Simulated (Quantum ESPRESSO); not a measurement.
## EuAl4: which magnetic order is lowest: run 2 (antiferro q=(0,1/2,0) +−)

Quantum ESPRESSO 7.5; PBE with U = 6 eV on Eu f (atomic projectors); plane waves with SSSP 1.3 efficiency PBE potentials, no spin-orbit coupling.

The cell is doubled to 10 atoms to hold this order. The wavevector q is in fractions of the reciprocal vectors of the crystal's primitive cell, as the cells of these inputs are built from it; moments change sign between cells as cos(2π q·R).

Input file pw.in:

```
&CONTROL
  calculation = 'scf'
  prefix = 'pwscf'
  outdir = './tmp'
  pseudo_dir = './pseudo'
  disk_io = 'nowf'
/
&SYSTEM
  ibrav = 0
  celldm(1) = 8
  nat = 10
  ntyp = 3
  ecutwfc = 50
  ecutrho = 400
  nbnd = 41
  occupations = 'smearing'
  smearing = 'fd'
  degauss = 0.00367493
  nspin = 2
  starting_magnetization(1) = 0.4118
  starting_magnetization(2) = -0.4118
  starting_magnetization(3) = 0
/
&ELECTRONS
  conv_thr = 2d-08
  electron_maxstep = 150
  mixing_beta = 0.3
/
ATOMIC_SPECIES
Eu1   151.9640 Eu.paw.z_17.atompaw.wentzcovitch.v1.2.upf
Eu2   151.9640 Eu.paw.z_17.atompaw.wentzcovitch.v1.2.upf
Al     26.9815 Al.pbe-n-kjpaw_psl.1.0.0.UPF
CELL_PARAMETERS alat
  -0.5121006737754    0.5121006737754    1.3218541550691
   1.0242013475507   -1.0242013475507    2.6437083101382
   0.5121006737754    0.5121006737754   -1.3218541550691
ATOMIC_POSITIONS crystal
Eu1     0.0000000000    0.0000000000    0.0000000000
Eu2     0.0000000000    0.5000000000    0.0000000000
Al      0.7500000000    0.1250000000    0.5000000000
Al      0.7500000000    0.6250000000    0.5000000000
Al      0.2500000000    0.3750000000    0.5000000000
Al      0.2500000000    0.8750000000    0.5000000000
Al      0.6142181400    0.3071090700    0.0000000000
Al      0.6142181400    0.8071090700    0.0000000000
Al      0.3857818600    0.1928909300    0.0000000000
Al      0.3857818600    0.6928909300    0.0000000000
K_POINTS automatic
10 5 10 0 0 0
HUBBARD {atomic}
U Eu1-4f 6.0000
U Eu2-4f 6.0000
```

The run is started by

```bash
$ OMP_NUM_THREADS=1 mpirun -n 8 pw.x -nk 8 -in pw.in > pw.out
```

Before running it: what should come out for the spin moment in the atom's sphere?

By Hund's rule a half-filled 4f shell holds seven parallel spins, so Eu carries about 7 μB. Opposed moments of equal size cancel, so the cell has no net moment. Symmetry leaves 3 kinds of site among the 10 atoms, and equivalent atoms carry values of equal size.

Spin moment in the atom's sphere by atom:

```
atom  spin moment in the atom's sphere (μB)
 Eu1                                   6.91
 Eu2                                  -6.91
 Al3                                   0.00
 Al4                                   0.00
 Al5                                   0.00
 Al6                                   0.00
 Al7                                   0.00
 Al8                                   0.00
 Al9                                   0.00
Al10                                   0.00
```

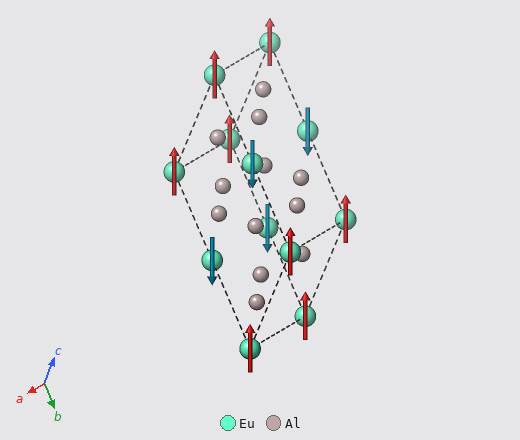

Spin moment in the atom's sphere as arrows, the longest 6.91 μB. Up and down stand for the sign. Arrows give size and sign along the axis of quantisation, drawn up and down the page. The two directions have two colours. Some periodic images of atoms are drawn too.

Numbers from this step:

- magnetization: 0 μB
- absolute magnetization: 14.39 μB
- final state: antiferromagnetic

Measured cost: 18 min on 8 MPI ranks of Arm Neoverse V2, shared host (Quantum ESPRESSO's pw.x, SCF, PBE+U, spin-polarised, EuAl4, 10 atoms, k-mesh 10×5×10, cutoff 680.3 eV).

[Logs and program files are shortened in this print: banners, set-up blocks, solver, clock and traceback lines can be left out without a mark of their own.]

[Logs are printed without paths, hosts, clocks, repeated set-up lines and the standing remarks that a program may print on its own settings, such as how far it seeks lower states.]

[Hosts, paths, dates, database ids (printed as entryN), source tags and the programs' standing remarks are cut or masked in the printed files.]

[Where a cell is said to come from a database of computed structures, the database is the Materials Project.]
